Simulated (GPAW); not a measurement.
# The Se K edge of CuSe in polarised light

CuSe (space group P4/nmm, No. 129), with a = 3.775 Å and c = 5.438 Å. The absorbing Se atom has four Cu at 2.41 Å as nearest neighbours. GPAW gave the spectrum, with LDA and dipole transitions into the empty bands. One of the 16 atoms of the repeated cell carries a core hole, and the excited electron sits in the lowest empty state. Each line is drawn as a Gaussian of 2.33 eV full width that widens to 3.5 eV at 25 eV.

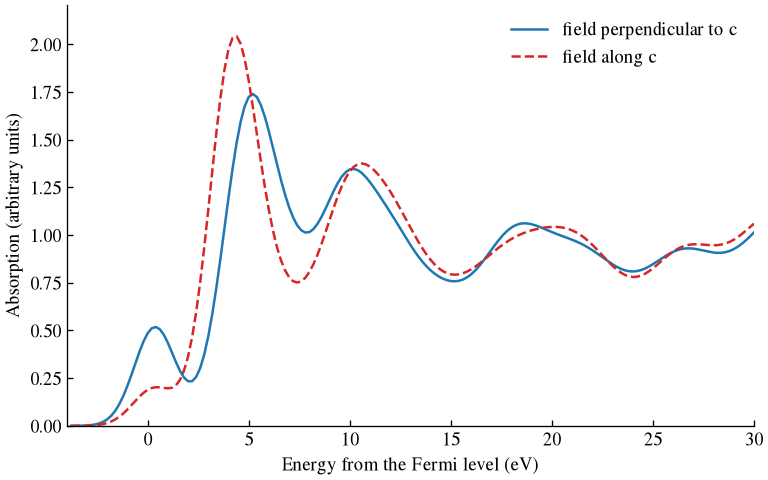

The highest maximum belongs to the field along c, at 4.3 eV; the curve for the field perpendicular to c peaks at 5.2 eV with 85 % of that height. Over the first 5 eV the field along c meets 1.4 times the absorption of the field perpendicular to c. The 1s level is round, so the dependence on direction comes from the empty p states alone. The curves are means over the equivalent atoms of the cell. The cell is small for a core hole: its images are 7.5 Å away. The structure is taken as given: this run doesn't tell whether it is the form that the compound takes at room conditions.

Values given without a source come from calculations.

Wall times of the underlying runs (GPAW, LDA, CuSe, cutoff 430 eV), all on 4 MPI ranks of Arm Neoverse N1, shared host:

| run | atoms | k-mesh | spectrum's k-mesh | empty bands | core hole | wall time |
| --- | --- | --- | --- | --- | --- | --- |
| SCF | 4 | 7×7×5 | – | – | – | 17 s |
| core-level spectrum | 16 | 4×4×4 | 4×4×4 | 187 | XCH | 15 min |
